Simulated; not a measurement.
# ⁷⁵As MAS NMR of KAsF₆ at two fields

KAsF₆ (space group R3̄m, No. 166). The field gradients at the nuclei come from a PBEsol calculation by the program. ⁷⁵As has spin 3/2. Drawn is its central transition under fast spinning, to second order in the quadrupolar coupling, with 0.86 ppm of broadening; dotted lines mark the isotropic shift.

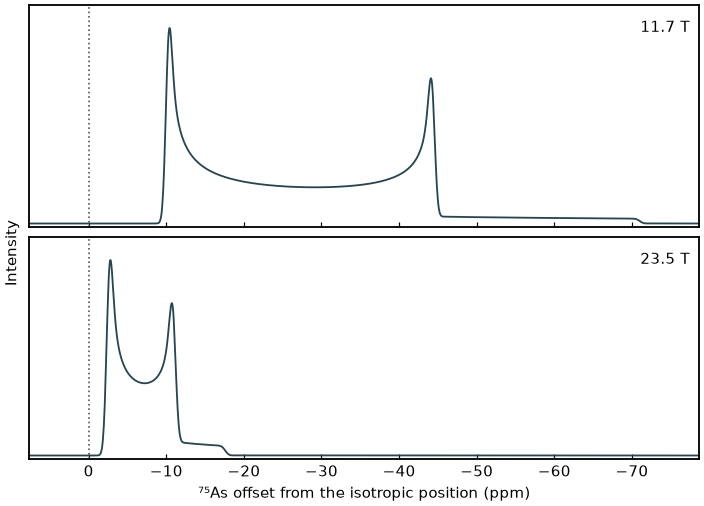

```
site       neighbours  atoms in the computed cell  C_Q (MHz)     η
  As  six F at 1.75 Å                           1       2.88  0.00
```

The steps and horns of the line aren't separate sites; they belong to crystallites turned differently against the field. The second-order effect pulls the line to the right of its isotropic position, the centre of gravity of As by 28.4 ppm at 11.7 T and by 7.0 ppm at 23.5 T. In ppm it falls with the square of the field, so the width shrinks by the same factor, 4.0. NMR of KAsF₆ has been measured on another structure (R3̄).

Run time: 1.1 s on 4 threads of Arm Neoverse V2, shared host (SCF and fields at the nuclei, PBEsol, KAsF6, 8 atoms, k-mesh 4×4×4, cutoff 420 eV).
